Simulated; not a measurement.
# AlPNH (triplet): correlated methods under varied settings at a displaced geometry (v2)

What do other methods and options give for AlPNH (triplet) at this geometry, and how long do they take?

Program: an electronic-structure code, Gaussian basis. Level of theory: the settings change from run to run. These are calculated values, not measurements.

25 further runs of the same task are left out: 5 for a known fault of the program, 7 that didn't finish, 13 set aside as unsound or not needed.

### Step 1. The system

The geometry is a PBE0/def2-TZVP stationary point (not a proven minimum) with its atoms shifted at random (size 0.100 Å).

4 atoms, charge 0, spin multiplicity 3.

Atoms are counted from 1 here; the program's logs count them from 0.

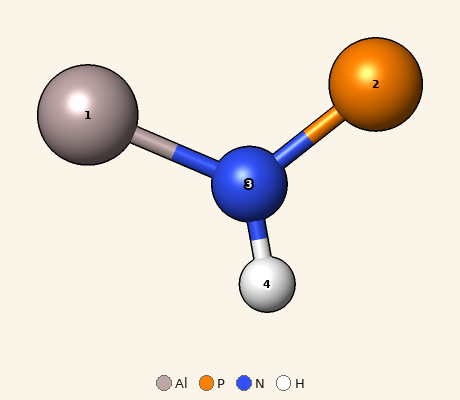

The structure; aluminium light grey, phosphorus orange, nitrogen blue, hydrogen white; atoms are numbered from 1 in the order of the file.

### Step 2. NEVPT2(12,7)/STO-3G

Input file in.yaml:

```yaml
crystal:
  periodic: [false, false, false]
  atoms:
    - {symbol: Al, position_ang: [0.086996, 0.196569, 1.625943]}
    - {symbol: P, position_ang: [-0.077878, 0.206659, -1.419725]}
    - {symbol: N, position_ang: [-0.001258, -0.708007, 0.012436]}
    - {symbol: H, position_ang: [0.081851, -1.773814, -0.069839]}
basis:
  gaussian: {orbitals: STO-3G}
magnetization: {spin_polarized: false, initial_magnetization: 2}
correlation: {method: sc_nevpt2, electrons: outside_noble_gas, active_space: {window: {electrons: 12, orbitals: 7}}}
accuracy: high
```

Started as:

```console
> dft run in.yaml --threads 1 --pin off --events-out ev --progress --plain --max-ram 2393MiB
```

What it wrote:

```text
Functional definition: HF
  name "HF"
  cite "Fock, Z. Phys. 61, 126 (1930) doi:10.1007/BF01340294"
  parent pbe
  exchange = exact_x
  correlation = 0
432 factors; integrals over basis functions are off by at most 8.8e-9 eV
mean field evaluation 1: about -17147.1219 eV, gradient 1.6e1 eV
mean field evaluation 2: about -17147.1948 eV, gradient 1.6e1 eV
mean field evaluation 4: about -17148.5196 eV, gradient 2.6e0 eV
mean field evaluation 8: about -17148.5524 eV, gradient 5.9e-2 eV
mean field -17148.55242275 eV, -630.1976778297 hartree, gradient 1.2e-8 eV, S^2 2.000000; 0 other end points of the search recorded, 0 dependent functions left out
reference -17148.55242275 eV, -630.1976778297 hartree; 19, 17 occupied and 5, 7 virtual orbitals, 432 factors
state -17148.56709544 eV, -630.1982170410 hartree
state -17148.56709544 eV, -630.1982170410 hartree; corrected -17150.65990819 eV, -630.2751264913 hartree
WARN: 3 active orbitals are nearly empty or full. The corrections depend on them more than the energy does, and are more stable in an active space without them
Total energy: -17150.65990819 eV, -630.2751264913 hartree
```

Wall time 0.66 s (1 thread of Arm Neoverse V1, shared host).

From the report: 49 determinants; active occupations 2.00, 2.00, 2.00, 2.00, 2.00, 1.00, 1.00. The report marks this result as in doubt.

### Step 3. MP2 on ROHF/cc-pVDZ

in.yaml: that of step 2 with these lines changed.

```diff
@@ -8,5 +8,4 @@
 basis:
-  gaussian: {orbitals: STO-3G}
+  gaussian: {orbitals: cc-pVDZ}
 magnetization: {spin_polarized: false, initial_magnetization: 2}
-correlation: {method: sc_nevpt2, electrons: outside_noble_gas, active_space: {window: {electrons: 12, orbitals: 7}}}
-accuracy: high
+correlation: {method: mp2, electrons: valence}
```

Launched as before.

What it wrote:

```text
Functional definition: HF
  name "HF"
  cite "Fock, Z. Phys. 61, 126 (1930) doi:10.1007/BF01340294"
  parent pbe
  exchange = exact_x
  correlation = 0
556 factors; integrals over basis functions are off by at most 9.3e-4 eV
mean field evaluation 1: about -17349.7757 eV, gradient 2.8e1 eV
mean field evaluation 2: about -17349.8172 eV, gradient 2.8e1 eV
mean field evaluation 4: about -17351.9103 eV, gradient 4.0e0 eV
mean field evaluation 8: about -17351.9901 eV, gradient 2.6e-1 eV
mean field evaluation 16: about -17348.3665 eV, gradient 5.8e0 eV
mean field -17351.99071019 eV, -637.6738969978 hartree, gradient 4.5e-6 eV, S^2 2.000000; 1 other end points of the search recorded, 0 dependent functions left out
mean field evaluation 32: about -17352.1622 eV, gradient 2.7e-4 eV
mean field evaluation 64: about -17352.1567 eV, gradient 1.4e-1 eV
11 core orbitals not correlated: weight in the atoms' cores, before any rotation towards them, 1.000 or more for the frozen orbitals, at most 0.000 for the correlated occupied ones
reference -17351.99071019 eV, -637.6738969978 hartree; 8, 6 occupied and 36, 38 virtual orbitals, 556 factors
second order -8.10875325 eV of doubles, -0.08746071 eV of singles
Total energy: -17360.18692415 eV, -637.9751023053 hartree
```

Run time: 1.4 s. Hardware: 1 thread of Arm Neoverse V1, shared host.

### Step 4. BCCD/cc-pVDZ

in.yaml: that of step 3 with these lines changed.

```diff
@@ -10,2 +10,4 @@
 magnetization: {spin_polarized: false, initial_magnetization: 2}
-correlation: {method: mp2, electrons: valence}
+hamiltonian: {xc: {name: PBE0}}
+correlation: {method: bccd, electrons: outside_noble_gas}
+scf: {omitted_lower_state_checks: [cluster_reference]}
```

The command is unchanged.

What it wrote:

```text
Functional definition: PBE0
  name "PBE0"
  cite "Adamo & Barone, J. Chem. Phys. 110, 6158 (1999) doi:10.1063/1.478522"
  cite "Perdew, Burke & Ernzerhof, Phys. Rev. Lett. 77, 3865 (1996) doi:10.1103/PhysRevLett.77.3865"
  parent pbe
  parameter a = 0.25
  parameter kappa = 0.804
  parameter beta = 0.06672455060314922
  exchange = (1 - a)*pbe_x(kappa = kappa, mu = beta*pi^2/3) + a*exact_x
  correlation = pbe_c(beta = beta)
these checks for a lower state are left out or cut short: cluster_reference
556 factors; integrals over basis functions are off by at most 9.3e-4 eV
mean field evaluation 1: about -17376.5950 eV, gradient 5.1e1 eV
mean field evaluation 2: about -17376.6669 eV, gradient 5.1e1 eV
mean field evaluation 4: about -17381.5345 eV, gradient 1.4e1 eV
mean field evaluation 8: about -17382.2505 eV, gradient 1.3e0 eV
mean field evaluation 16: about -17382.2572 eV, gradient 5.0e-4 eV
mean field evaluation 32: about -17361.2170 eV, gradient 2.0e1 eV
mean field -17382.25717986 eV, -638.7861692429 hartree, gradient 6.6e-6 eV, S^2 2.000000; 1 other end points of the search recorded, 0 dependent functions left out
11 core orbitals not correlated: weight in the atoms' cores, before any rotation towards them, 1.000 or more for the frozen orbitals, at most 0.000 for the correlated occupied ones
reference -17351.60287440 eV, -637.6596442955 hartree; 8, 6 occupied and 36, 38 virtual orbitals, 556 factors
second order -8.54234945 eV of doubles, -0.30193666 eV of singles
cycle   1  -8.93432428 eV  change   -9.1e-2 eV  update   1.0e-1
cycle   2  -9.23400619 eV  change   -3.0e-1 eV  update   4.0e-2
cycle   3  -9.34723207 eV  change   -1.1e-1 eV  update   1.8e-2
cycle   4  -9.35266403 eV  change   -5.4e-3 eV  update   6.1e-3
cycle   5  -9.35237735 eV  change    2.9e-4 eV  update   2.2e-3
cycle   6  -9.35241448 eV  change   -3.7e-5 eV  update   7.6e-4
cycle   7  -9.35225673 eV  change    1.6e-4 eV  update   3.8e-4
cycle   8  -9.35229109 eV  change   -3.4e-5 eV  update   1.8e-4
cycle   9  -9.35233066 eV  change   -4.0e-5 eV  update   7.8e-5
cycle  10  -9.35230691 eV  change    2.4e-5 eV  update   4.2e-5
cycle  11  -9.35231744 eV  change   -1.1e-5 eV  update   2.4e-5
cycle  12  -9.35230834 eV  change    9.1e-6 eV  update   1.2e-5
Total energy: -17360.95518275 eV, -638.0033352879 hartree
Checks for a lower state left out: cluster_reference
```

Run time: 4.7 s. Hardware: 1 thread of Arm Neoverse V1, shared host.

From the report: correlation -9.3523 eV; largest double amplitude 0.09.

### Step 5. HF/def2-SVP

in.yaml: that of step 4 with these lines changed.

```diff
@@ -8,6 +8,5 @@
 basis:
-  gaussian: {orbitals: cc-pVDZ}
+  gaussian: {orbitals: def2-SVP}
 magnetization: {spin_polarized: false, initial_magnetization: 2}
-hamiltonian: {xc: {name: PBE0}}
-correlation: {method: bccd, electrons: outside_noble_gas}
-scf: {omitted_lower_state_checks: [cluster_reference]}
+hamiltonian: {xc: hf}
+output: {orbitals: {seedname: orbitals}}
```

Same command.

What it wrote:

```text
Functional definition: HF
  name "HF"
  cite "Fock, Z. Phys. 61, 126 (1930) doi:10.1007/BF01340294"
  parent pbe
  exchange = exact_x
  correlation = 0
511 factors; integrals over basis functions are off by at most 1.0e-3 eV
mean field evaluation 1: about -17343.5375 eV, gradient 2.7e1 eV
mean field evaluation 2: about -17343.5414 eV, gradient 2.7e1 eV
mean field evaluation 4: about -17345.6067 eV, gradient 3.9e0 eV
mean field evaluation 8: about -17345.6774 eV, gradient 5.6e-4 eV
mean field evaluation 16: about -17342.2108 eV, gradient 1.2e0 eV
mean field -17345.67740395 eV, -637.4418872729 hartree, gradient 2.1e-5 eV, S^2 2.000000; 1 other end points of the search recorded, 0 dependent functions left out
reference -17345.67740395 eV, -637.4418872729 hartree; 19, 17 occupied and 36, 38 virtual orbitals, 511 factors
Total energy: -17345.67740395 eV, -637.4418872729 hartree
```

Wall time 0.54 s (1 thread of Arm Neoverse V1, shared host).

### Step 6. NEVPT2(10,6)/6-31G

in.yaml: that of step 5 with these lines changed.

```diff
@@ -8,5 +8,5 @@
 basis:
-  gaussian: {orbitals: def2-SVP}
+  gaussian: {orbitals: 6-31G}
 magnetization: {spin_polarized: false, initial_magnetization: 2}
-hamiltonian: {xc: hf}
-output: {orbitals: {seedname: orbitals}}
+correlation: {method: sc_nevpt2, electrons: outside_noble_gas, active_space: {window: {electrons: 10, orbitals: 6}, states: [{multiplicity: 3, weights: [1, 1]}]}}
+accuracy: high
```

Same command.

What it wrote:

```text
Functional definition: HF
  name "HF"
  cite "Fock, Z. Phys. 61, 126 (1930) doi:10.1007/BF01340294"
  parent pbe
  exchange = exact_x
  correlation = 0
861 factors; integrals over basis functions are off by at most 4.0e-9 eV
mean field evaluation 1: about -17347.7767 eV, gradient 2.7e1 eV
mean field evaluation 2: about -17347.7832 eV, gradient 2.7e1 eV
mean field evaluation 4: about -17349.6990 eV, gradient 3.7e0 eV
mean field evaluation 8: about -17349.7672 eV, gradient 1.1e-3 eV
mean field evaluation 16: about -17348.8640 eV, gradient 6.8e0 eV
mean field -17349.76718593 eV, -637.5921839884 hartree, gradient 3.1e-8 eV, S^2 2.000000; 1 other end points of the search recorded, 0 dependent functions left out
reference -17349.76718593 eV, -637.5921839884 hartree; 19, 17 occupied and 18, 20 virtual orbitals, 861 factors
state -17349.58332909 eV, -637.5854273741 hartree
state -17345.66242637 eV, -637.4413368567 hartree
state -17349.58332909 eV, -637.5854273741 hartree; corrected -17354.28051319 eV, -637.7580457060 hartree
state -17345.66242637 eV, -637.4413368567 hartree; corrected -17350.74275353 eV, -637.6280354365 hartree
state -17349.17352696 eV, -637.5703674237 hartree
state -17345.68385918 eV, -637.4421244979 hartree
state -17349.17352696 eV, -637.5703674237 hartree; corrected -17354.12684642 eV, -637.7523985561 hartree
state -17345.68385918 eV, -637.4421244979 hartree; corrected -17349.61026658 eV, -637.5864173087 hartree
state -17349.58332909 eV, -637.5854273741 hartree; corrected -17354.28051319 eV, -637.7580457060 hartree
state -17345.66242637 eV, -637.4413368567 hartree; corrected -17350.74275353 eV, -637.6280354365 hartree
Total energy: -17352.51163336 eV, -637.6930405713 hartree
```

Wall time 4 s (1 thread of Arm Neoverse V1, shared host).

From the report: 36 determinants; active occupations (of the averaged states) 2.00, 2.00, 1.99, 1.50, 1.50, 1.01.

### Step 7. MP2 on UHF/def2-SVP

Input file in.yaml:

```yaml
crystal:
  periodic: [false, false, false]
  atoms:
    - {symbol: Al, position_ang: [0.086996, 0.196569, 1.625943]}
    - {symbol: P, position_ang: [-0.077878, 0.206659, -1.419725]}
    - {symbol: N, position_ang: [-0.001258, -0.708007, 0.012436]}
    - {symbol: H, position_ang: [0.081851, -1.773814, -0.069839]}
basis:
  gaussian: {orbitals: def2-SVP}
magnetization: {spin_polarized: true, initial_magnetization: 2}
correlation: {method: mp2, electrons: outside_noble_gas}
accuracy: high
scf: {lower_state_search: full}
```

The command is unchanged.

What it wrote:

```text
Functional definition: HF
  name "HF"
  cite "Fock, Z. Phys. 61, 126 (1930) doi:10.1007/BF01340294"
  parent pbe
  exchange = exact_x
  correlation = 0
1089 factors; integrals over basis functions are off by at most 3.8e-9 eV
mean field evaluation 1: about -17343.5966 eV, gradient 2.0e1 eV
mean field evaluation 2: about -17343.6029 eV, gradient 2.0e1 eV
mean field evaluation 4: about -17345.7456 eV, gradient 2.5e0 eV
mean field evaluation 8: about -17345.8453 eV, gradient 1.6e-1 eV
mean field evaluation 16: about -17344.7815 eV, gradient 4.5e0 eV
mean field evaluation 32: about -17345.6525 eV, gradient 1.3e0 eV
mean field evaluation 64: about -17342.1475 eV, gradient 5.5e-1 eV
mean field -17345.84752525 eV, -637.4481391151 hartree, gradient 2.1e-8 eV, S^2 2.045849; 6 other end points of the search recorded, 0 dependent functions left out
11 core orbitals not correlated: weight in the atoms' cores, before any rotation towards them, 1.000 or more for the frozen orbitals, at most 0.000 for the correlated occupied ones
reference -17345.84752525 eV, -637.4481391151 hartree; 8, 6 occupied and 36, 38 virtual orbitals, 1089 factors
second order -7.82928941 eV of doubles, -0.00000000 eV of singles
Total energy: -17353.67681465 eV, -637.7358601938 hartree
```

Run time: 2.9 s. Hardware: 1 thread of Arm Neoverse V1, shared host.

From the report: ⟨S²⟩ of the determinant 2.046 (pure triplet: 2.00).

### Step 8. All runs side by side

Where basis and cores are those of an earlier UCCSDT(Q)/cc-pVDZ run (-17361.4066 eV), and the state is the same kind, the miss against it is given. † marks a result that the program doubts.

```csv
level,correlated,functions,energy (eV),from UCCSDT(Q) (meV),time
"NEVPT2(12,7)/STO-3G †",outside noble gas,24,-17150.6599,,0.66 s
MP2 on ROHF/cc-pVDZ,valence,55,-17360.1869,1219.7,1.4 s
BCCD/cc-pVDZ (on PBE0 orbitals),outside noble gas,55,-17360.9552,451.5,4.7 s
HF/def2-SVP,,55,-17345.6774,,0.54 s
"NEVPT2(10,6)/6-31G (mean of several states)",outside noble gas,37,-17352.5116,,4 s
MP2 on UHF/def2-SVP,outside noble gas,55,-17353.6768,,2.9 s
```

### Step 9. Results

| quantity | value |
| --- | --- |
| runs | 6 |
| quickest | HF/def2-SVP, 0.54 s |
| slowest | BCCD/cc-pVDZ (on PBE0 orbitals), 4.7 s |

Total energies in different bases, with other cores or another treatment of relativity can't be set against each other. BCCD/cc-pVDZ (on PBE0 orbitals) took 9 times as long as HF/def2-SVP; the jobs differ in more than the method. Among the correlated runs with a miss given, it spans +451 to +1220 meV. Cores frozen from Kohn-Sham orbitals shift the total energy.
